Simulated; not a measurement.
# LaOsN3: bonding charge in real space

Aim: see in LaOsN3 how the density differs from that of free atoms, which states sit where, how charge passes between sublattices, how the density follows a moved atom and how expansion changes the bonding charge. The geometry is as listed and is not relaxed.

Computed with an electronic-structure code (DFT r2SCAN, scalar-relativistic, plane waves, PAW, unless a step's input says otherwise).

### Step 1. Starting point

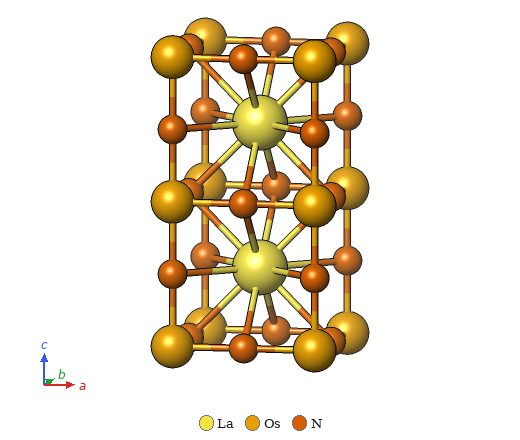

The starting structure, seen slightly off an axis (lanthanum yellow, osmium amber, nitrogen orange). 1×1×2 cells are drawn. Atoms on the faces are drawn again on the opposite ones.

As a file:

```cif
data_structure
_symmetry_space_group_name_H-M 'P 1'
_symmetry_Int_Tables_number 1
_cell_length_a 3.9506
_cell_length_b 3.9506
_cell_length_c 3.9506
_cell_angle_alpha 90.000
_cell_angle_beta 90.000
_cell_angle_gamma 90.000
_cell_volume 61.66
loop_
_atom_site_label
_atom_site_type_symbol
_atom_site_fract_x
_atom_site_fract_y
_atom_site_fract_z
_atom_site_occupancy
La1 La 0.50000 0.50000 0.50000 1
Os1 Os 0.00000 0.00000 0.00000 1
N1 N 0.50000 0.00000 0.00000 1
N2 N 0.00000 0.50000 0.00000 1
N3 N 0.00000 0.00000 0.50000 1
```

The structure comes from the Materials Project (structure only).

### Step 2. Self-consistent density

The input, input.yaml:

```yaml
crystal:
  lattice:
    - [3.950555, 0.0, 0.0]
    - [0.0, 3.950555, 0.0]
    - [0.0, 0.0, 3.950555]
  atoms:
    - { symbol: La, position: [0.5, 0.5, 0.5] }
    - { symbol: Os, position: [0.0, 0.0, 0.0] }
    - { symbol: "N", position: [0.5, 0.0, 0.0] }
    - { symbol: "N", position: [0.0, 0.5, 0.0] }
    - { symbol: "N", position: [0.0, 0.0, 0.5] }
basis:
  ecutwfc: 500
  fft_grid_basis: typed
kpoints:
  mp_grid: { grid: [6, 6, 6] }
hamiltonian:
  xc: r2scan
  pseudopotentials: { kind: paw }
scf:
  occupations: { method: gaussian, width: 0.05 }
output:
  forces: true
  stress: true
  eigenvalues: true
  bader: true
  write_density: true
  volumetric_format: npy
  elf: true
```

Launch:

```bash
$ dft run input.yaml --threads 2 --pin off --max-ram 4096MiB --backend cpu --events-out ev --progress --plain --runs-dir out
```

Standard output, cut to the lines that bear on the results:

```text
Warning: RAYON_NUM_THREADS=2 ignored (pool sized by the plan → 2); use --threads N
[...]
Pseudopotentials: kind: paw
Pseudopotential: La, paw, valence charge 11, recommended cutoff 500 eV (meta_gga), La.paw
Pseudopotential: Os, paw, valence charge 16, recommended cutoff 500 eV (meta_gga), Os.paw
Pseudopotential: N, paw, valence charge 5, recommended cutoff 500 eV (meta_gga), N.paw
Functional definition: r2SCAN
[...]
Crystal: 5 atoms, lattice volume = 61.656 Å³
Basis set: ecut = 500 eV, 1551 PW (Γ), exchange–correlation on 120×120×120 points (64 copies of the dense FFT grid, shifted against one another)
Bands: 26, of which v1, the nominal top of the filled ones, is band 21 counted from 1 (20 counted from 0)
Symmetry: 48 space group operations
Space group: Pm-3m (ITA 221), of the structure as read, at distance tolerance 4.0e-5 Å
k-points: 20 of 216
[...]
SCF iter   1: F=—  HF=-18819.180443 eV  |F-HF|=—  |Δ(HF+E_count)|=         —  Δρ=1.70e-2  dr2=2.55e-1  dr2_τ=3.80e-1  ethr=1.77e-3  ⟨swp⟩=4.2  Hψ=2059  notcnv=0
[...]
SCF iter   9: F=-18819.279927 eV  HF=-18819.279927 eV  |F-HF|=5.09e-11  |Δ(HF+E_count)|=   6.48e-9  Δρ=7.37e-7  dr2=2.60e-10  dr2_τ=2.06e-11  ethr=2.38e-10  ⟨swp⟩=8.1  Hψ=2260  notcnv=0
[...]
SCF converged after 9 iterations
Free energy (F): -18819.279927 eV
[...]
E sigma→0 (E₀):  -18819.276610 eV
Entropy (-TS):   -0.006635 eV (-1.327 meV/atom)
Fermi energy:    16.088975 eV
[...]
--- Forces (eV/Å), atoms counted from 1 ---
  atom   1  La     0.00000000    -0.00000000    -0.00000000
  atom   2  Os    -0.00000000     0.00000000    -0.00000000
  atom   3  N      0.00000000    -0.00000000    -0.00000000
  atom   4  N      0.00000000     0.00000000     0.00000000
  atom   5  N      0.00000000     0.00000000     0.00000000
[...]
--- Stress (GPa, compression-positive) ---
       -4.996720       0.000000       0.000000
        0.000000      -4.996720       0.000000
        0.000000       0.000000      -4.996720
  P = ⅓ Tr σ = -4.9967 GPa (-49.967 kbar)
--- Band table (eV; the first three rows and the last of 20) ---
  k-point 0: bands = ["-74.5270", "-33.2546", "-33.2546", "-33.2546", "-17.4409", "-1.4775", "-0.6476", "-0.6476", "-0.6476", "0.0303", "0.0303", "11.5091", "11.5091", "11.5091", "12.3278", "12.3278", "12.3278", "13.4580", "13.4580", "13.4580", "14.9932", "14.9932", "14.9932", "16.7517", [...]
--- Bader charges: 5 sites ---
  site symbol  charge [e]  shift [e]
     0     La      1.9888     0.0000
     1     Os      2.0339     0.0005
     2      N     -1.3409     0.0002
     3      N     -1.3409     0.0002
     4      N     -1.3409     0.0002
  estimated error of the sums over rays = 4.2e-4 e
```

Wall time 43 s (2 threads of Arm Neoverse N1, shared host); peak memory 0.49 GiB.

### Step 3. Density, ELF and deformation density

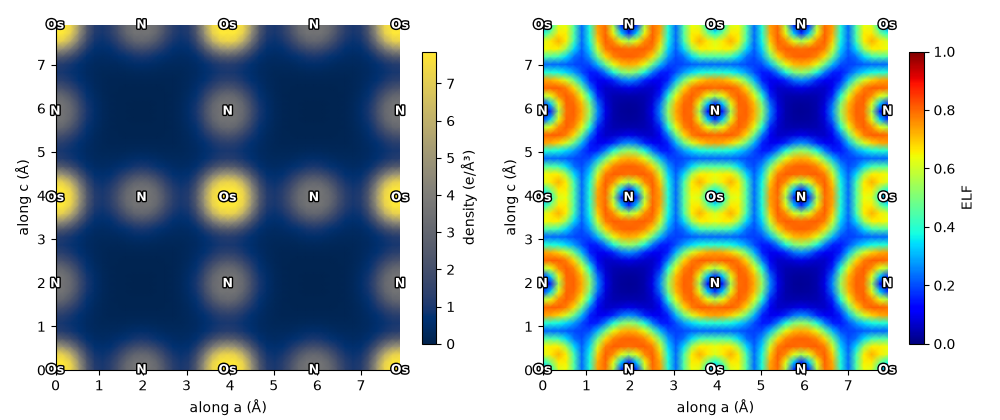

Density (left) and ELF (right) in a lattice plane of the grid's cell (edges 3.95 and 3.95 Å, at 0.000 of the third edge), which holds Os and N. Only atoms in the plane are labelled. Both are smooth fields of the valence electrons: close to the nuclei they are not physical.

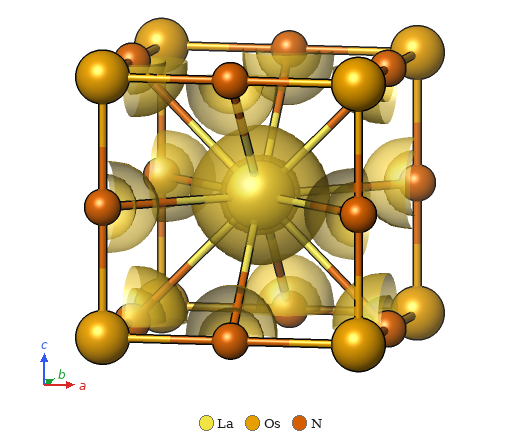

Surface of ELF = 0.76, drawn in one cell.

The highest ELF values outside the cores: 0.82 in the shell around N, 0.6 Å from N.

The reference for the deformation density is the superposition of neutral spherical atoms (taken from a run stopped after its first cycle, not shown).

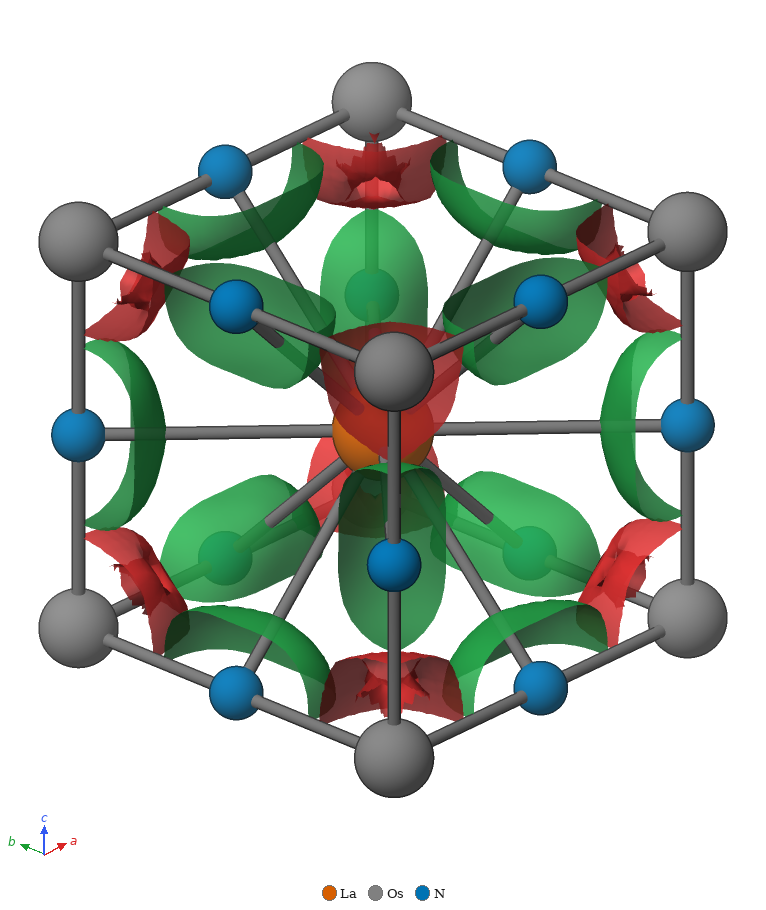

Bonding charge density, ρ(crystal) − Σ ρ(neutral atoms): green surfaces at +0.08 and red ones at −0.08 e/Å³, in the conventional cell seen at an oblique angle (the regions close to the nuclei are left out).

*Read the map: where is density gained and where lost?*

- N–Os (1.98 Å): Δρ is −0.01 e/Å³ at the midpoint, with little build-up between the atoms.
- La–N (2.79 Å): Δρ is about zero at the midpoint, so little bond charge builds up halfway.
- Outside the cores the largest gain is 0.22 e/Å³, at the edge of the N core regions, and the largest loss 0.11 e/Å³, at the edge of the Os core regions.
- The rearranged charge, half the integral of |Δρ|, is about 0.27 e an atom.
- Bader charges: La +1.99, Os +2.03 and N −1.34 e.

*Metal or insulator at this level?*

It is a metal at this level of theory.

### Step 4. Energy-resolved densities and projections

The windows are set from the levels of the base run, in eV from its Fermi level.

Edit input.yaml of step 2 so:

```diff
@@ -21,9 +21,27 @@
   occupations: { method: gaussian, width: 0.05 }
+  n_extra_bands: 6
 output:
   forces: true
-  stress: true
+  stress: false
   eigenvalues: true
-  bader: true
-  write_density: true
+  bader: false
+  write_density: false
   volumetric_format: npy
-  elf: true
+  band_densities:
+    - { e_range: [-0.25, 0.25] }
+    - { e_range: [-1.2, 0.0] }
+    - { e_range: [0.0, 1.2] }
+    - { e_range: [-8.74, -5.81] }
+    - { e_range: [-5.81, -2.91] }
+    - { e_range: [-18.98, -13.99] }
+  dos:
+    e_range: [-30, 8]
+    de: 0.02
+    method: { smearing: { sigma: 0.03, scheme: gaussian } }
+    projected: { site_lists: { La: [La], "N": ["N"], Os: [Os] } }
+checkpoint:
+  read: start.run
+  write: ck
+  compress: false
+  write_wavefunctions: false
+  write_every: 100000
```

Launch:

```bash
$ dft run input.yaml --threads 2 --pin off --max-ram 4096MiB --backend cpu --events-out ev --progress --plain --runs-dir out
```

Standard output, cut to the lines that bear on the results:

```text
Warning: RAYON_NUM_THREADS=2 ignored (pool sized by the plan → 2); use --threads N
La: projections on atomic orbitals take those of the free atom [Kr 4d10] 4f0 5s2 5p6 5d1 6s2, of charge +0.00 (hamiltonian.pseudopotentials.projection_atoms); the dataset's partial waves leave at most 1.9e-5 of an orbital's norm unspanned inside its sphere
scf.n_extra_bands = 6 over 21 filled bands (N_el = 42.0): the run solves 27 bands
[...]
[... 5 set-up lines as earlier in the session ...]
[...]
Crystal: 5 atoms, lattice volume = 61.656 Å³
[...]
--- Forces (eV/Å), atoms counted from 1 ---
  atom   1  La     0.00000000     0.00000000     0.00000000
  atom   2  Os    -0.00000000     0.00000000    -0.00000000
  atom   3  N      0.00000000    -0.00000000    -0.00000000
  atom   4  N      0.00000000     0.00000000     0.00000000
  atom   5  N      0.00000000    -0.00000000     0.00000000
[...]
--- Band table (eV; the first three rows and the last of 20) ---
[... band rows left out ...]
[...]
--- Band densities, each state counted as filled ---
  window                                       electrons  max residual (eV)  cut levels
  e_range: [-0.25, 0.25]                        1.777778             1.7e-4           0
  e_range: [-1.2, 0]                            1.972222             2.2e-6           0
  e_range: [0, 1.2]                             3.907407             3.8e-4           0
  e_range: [-8.74, -5.81]                       7.629630             2.3e-6           0
  e_range: [-5.81, -2.91]                       5.148148             1.8e-6           0
  e_range: [-18.98, -13.99]                    12.000000             2.3e-6           0
```

It took 5.1 s on 2 threads of Arm Neoverse N1, shared host; peak memory 0.48 GiB.

```
window (eV from the Fermi level)                                        what it holds  electrons a cell                       main Löwdin character
               −19.0 to −14.0 eV  a separate group of bands (semicore or deep states)             12.00                La 5p (50 %) and N 2s (35 %)
                 −8.7 to −5.8 eV         the lower third of the occupied valence band              7.63                N 2p (50 %) and Os 5d (40 %)
                 −5.8 to −2.9 eV        the middle third of the occupied valence band              5.15                N 2p (60 %) and Os 5d (25 %)
                  −1.2 to 0.0 eV         the filled states just under the Fermi level              1.97  N 2p (55 %), Os 5d (30 %) and La 5d (10 %)
               −0.25 to +0.25 eV                        the states at the Fermi level              1.78  Os 5d (45 %), N 2p (40 %) and La 5d (10 %)
                  0.0 to +1.2 eV           the empty states just over the Fermi level              3.91  Os 5d (45 %), N 2p (40 %) and La 5d (10 %)
```

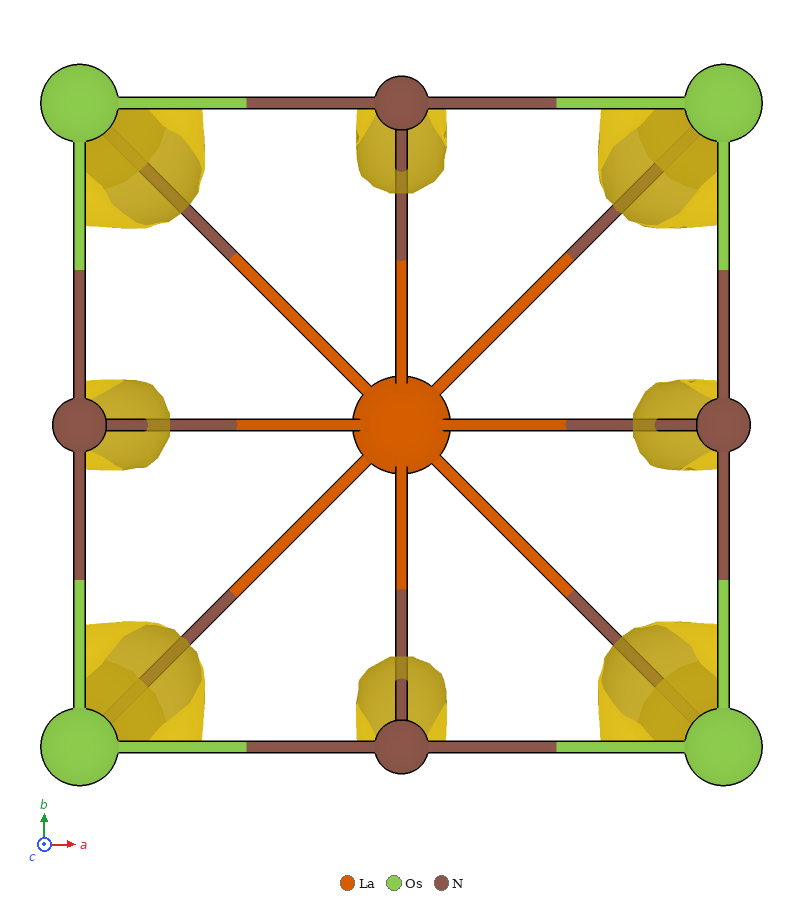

Density of the Kohn–Sham states from −0.25 to +0.25 eV about the Fermi level (the states at the Fermi level), scaled to one electron a cell: yellow surface at 0.06 1/Å³, in the conventional cell seen along the c axis.

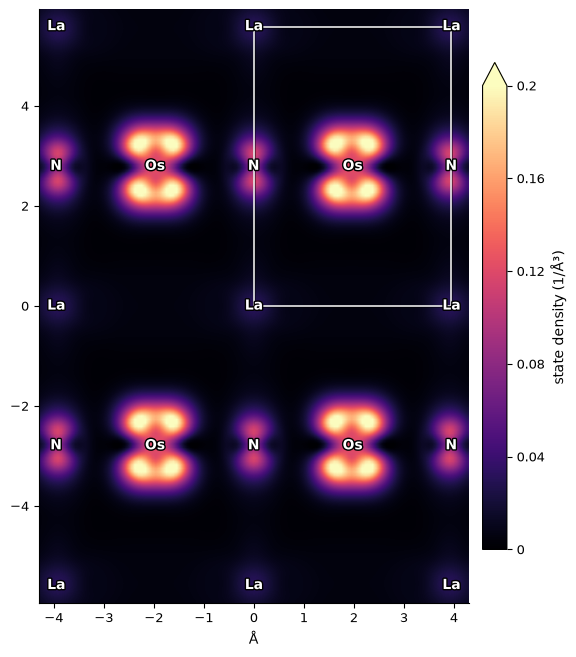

The same field as a map on the (11̄0) plane of the conventional cell.

*Which atoms and orbitals make up these states?*

Löwdin projections on the PAW files' atomic orbitals give Os 5d (45 %), N 2p (40 %) and La 5d (10 %). In space (atomic cells sized by Bader volumes) the density divides as N about 45 %, Os about 40 % and La about 10 %. It nearly vanishes midway along N–Os contacts.

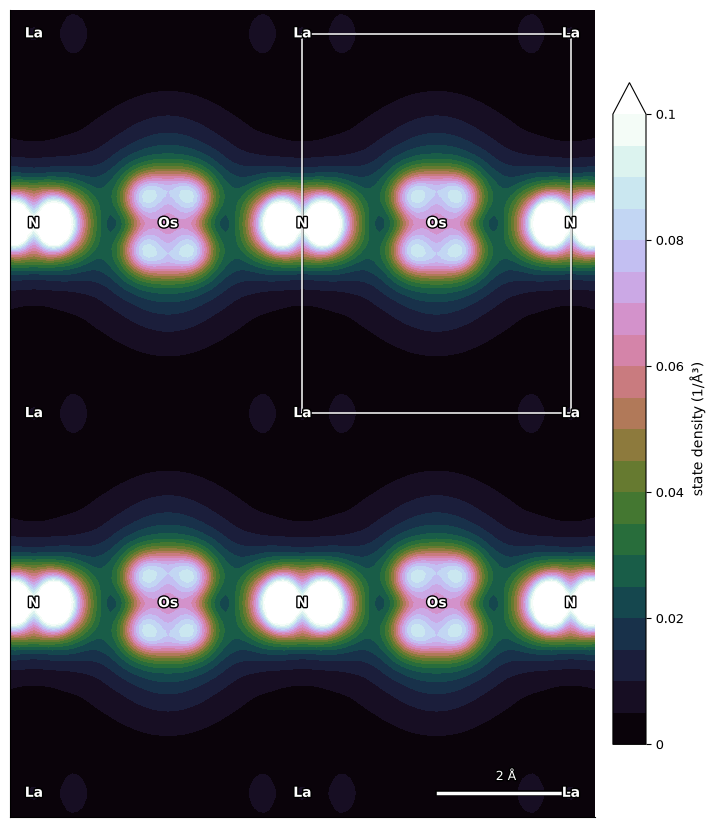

Density of the Kohn–Sham states from −5.8 to −2.9 eV about the Fermi level (the middle third of the occupied valence band), scaled to one electron a cell: a map on the (101̄) plane of the conventional cell.

*Which atoms and orbitals make up these states?*

Löwdin projections on the PAW files' atomic orbitals give N 2p (60 %) and Os 5d (25 %).
In space (atomic cells sized by Bader volumes) the density divides as N about 65 %, Os about 25 % and La little.
It nearly vanishes midway along La–N contacts.

### Step 5. The crystal without its La atoms

The atoms left keep their places in the same cell.

The input, input.yaml:

```yaml
crystal:
  lattice:
    - [3.950555, 0.0, 0.0]
    - [0.0, 3.950555, 0.0]
    - [0.0, 0.0, 3.950555]
  atoms:
    - { symbol: Os, position: [0.0, 0.0, 0.0] }
    - { symbol: "N", position: [0.5, 0.0, 0.0], spin: 1.0 }
    - { symbol: "N", position: [0.0, 0.5, 0.0], spin: 1.0 }
    - { symbol: "N", position: [0.0, 0.0, 0.5], spin: 1.0 }
magnetization:
  spin_polarized: true
basis:
  ecutwfc: 500
  fft_grid_basis: typed
kpoints:
  mp_grid: { grid: [6, 6, 6] }
hamiltonian:
  xc: r2scan
  pseudopotentials: { kind: paw }
scf:
  occupations: { method: gaussian, width: 0.1 }
output:
  forces: true
  stress: true
  eigenvalues: true
  bader: true
  write_density: true
  volumetric_format: npy
  populations: true
```

Launch:

```bash
$ dft run input.yaml --threads 2 --pin off --max-ram 4096MiB --backend cpu --events-out ev --progress --plain --runs-dir out
```

Standard output, cut to the lines that bear on the results:

```text
Warning: RAYON_NUM_THREADS=2 ignored (pool sized by the plan → 2); use --threads N
[...]
[... 4 set-up lines as earlier in the session ...]
[...]
Crystal: 4 atoms, lattice volume = 61.656 Å³
Basis set: ecut = 500 eV, 1551 PW (Γ), exchange–correlation on 120×120×120 points (64 copies of the dense FFT grid, shifted against one another)
Bands: 21, of which v1, the nominal top of the filled ones, is band 16 counted from 1 (15 counted from 0)
[... 2 set-up lines as earlier in the session ...]
Magnetic group: BNS 221.92 (UNI 1594), of the structure as read, at distance tolerance 4.0e-5 Å
k-points: 20 of 216
[...]
Starting moments: Σ|m| = 3 μB on 3 of 4 sites
[...]
--- Stress (GPa, compression-positive) ---
      -16.760697       0.000000       0.000000
        0.000000     -16.760697       0.000000
        0.000000       0.000000     -16.760697
  P = ⅓ Tr σ = -16.7607 GPa (-167.607 kbar)
--- Band table (eV; the first three rows and the last of 40) ---
  k-point 0 ↑: bands = ["-83.8879", "-42.5255", "-42.5255", "-42.5255", "-11.1670", "-9.7666", "-9.7666", "1.8068", "1.8068", "1.8068", "3.7341", "3.7341", "3.7341", "4.1708", "4.1708", "4.1708", "4.7899", "4.7899", "4.7899", "8.0335", "8.0335"]
[...]
--- Löwdin populations: 4 sites ---
  site symbol       q [e]    m [muB]
     0     Os     14.4398    -0.4152
     1      N      5.4761     0.9772
     2      N      5.4761     0.9772
     3      N      5.4761     0.9772
  spilling = 0.004257 (of n_electrons = 31.000000)
--- Bader charges: 4 sites ---
  site symbol  charge [e]  shift [e]    m [muB]
     0     Os      2.1559     0.0009    -0.3177
     1      N     -0.7186     0.0003     0.9392
     2      N     -0.7186     0.0003     0.9392
     3      N     -0.7186     0.0003     0.9392
  estimated error of the sums over rays = 3.5e-4 e
```

Wall time 43 s (2 threads of Arm Neoverse N1, shared host); peak memory 0.47 GiB.

### Step 6. The La sublattice alone

The atoms left keep their places in the same cell.

The input, input.yaml:

```yaml
crystal:
  lattice:
    - [3.950555, 0.0, 0.0]
    - [0.0, 3.950555, 0.0]
    - [0.0, 0.0, 3.950555]
  atoms:
    - { symbol: La, position: [0.5, 0.5, 0.5] }
basis:
  ecutwfc: 500
  fft_grid_basis: typed
kpoints:
  mp_grid: { grid: [6, 6, 6] }
hamiltonian:
  xc: r2scan
  pseudopotentials: { kind: paw }
scf:
  occupations: { method: gaussian, width: 0.1 }
output:
  forces: true
  stress: true
  eigenvalues: true
  bader: true
  write_density: true
  volumetric_format: npy
```

Launch:

```bash
$ dft run input.yaml --threads 2 --pin off --max-ram 4096MiB --backend cpu --events-out ev --progress --plain --runs-dir out
```

Standard output, cut to the lines that bear on the results:

```text
Warning: RAYON_NUM_THREADS=2 ignored (pool sized by the plan → 2); use --threads N
[...]
[... 3 set-up lines as earlier in the session ...]
[...]
Crystal: 1 atoms, lattice volume = 61.656 Å³
Basis set: ecut = 500 eV, 1551 PW (Γ), exchange–correlation on 120×120×120 points (64 copies of the dense FFT grid, shifted against one another)
Bands: 10, of which v1, the nominal top of the filled ones, is band 6 counted from 1 (5 counted from 0)
[... 2 set-up lines as earlier in the session ...]
k-points: 20 of 216
[...]
SCF iter   1: F=—  HF=-6263.567009 eV  |F-HF|=—  |Δ(HF+E_count)|=         —  Δρ=8.56e-3  dr2=6.31e-2  dr2_τ=8.62e-4  ethr=1.77e-3  ⟨swp⟩=3.1  Hψ=912  notcnv=0
[...]
SCF iter   7: F=-6263.568934 eV  HF=-6263.568934 eV  |F-HF|=1.44e-8  |Δ(HF+E_count)|=   2.55e-7  Δρ=4.36e-6  dr2=1.26e-8  dr2_τ=1.36e-10  ethr=9.09e-10  ⟨swp⟩=6.5  Hψ=1108  notcnv=0
[...]
SCF converged after 7 iterations
Free energy (F): -6263.568934 eV
[...]
E sigma→0 (E₀):  -6263.560001 eV
Entropy (-TS):   -0.017867 eV (-17.867 meV/atom)
Fermi energy:    5.796074 eV
[...]
--- Forces (eV/Å), atoms counted from 1 ---
  atom   1  La     0.00000000    -0.00000000    -0.00000000
[...]
--- Stress (GPa, compression-positive) ---
       -5.223263       0.000000      -0.000000
        0.000000      -5.223263       0.000000
        0.000000       0.000000      -5.223263
  P = ⅓ Tr σ = -5.2233 GPa (-52.233 kbar)
--- Band table (eV; the first three rows and the last of 20) ---
  k-point 0: bands = ["-29.2693", "-12.2193", "-12.2193", "-12.2193", "2.8441", "5.2857", "5.2857", "6.8465", "6.8465", "6.8465"]
[...]
--- Bader charges: 1 site ---
  site symbol  charge [e]  shift [e]
     0     La      0.0000     0.0000
  estimated error of the sums over rays = 1.3e-6 e
```

Run time: 4.4 s. Hardware: 2 threads of Arm Neoverse N1, shared host; peak memory 0.41 GiB.

(Part 1 of 2 ends here.)
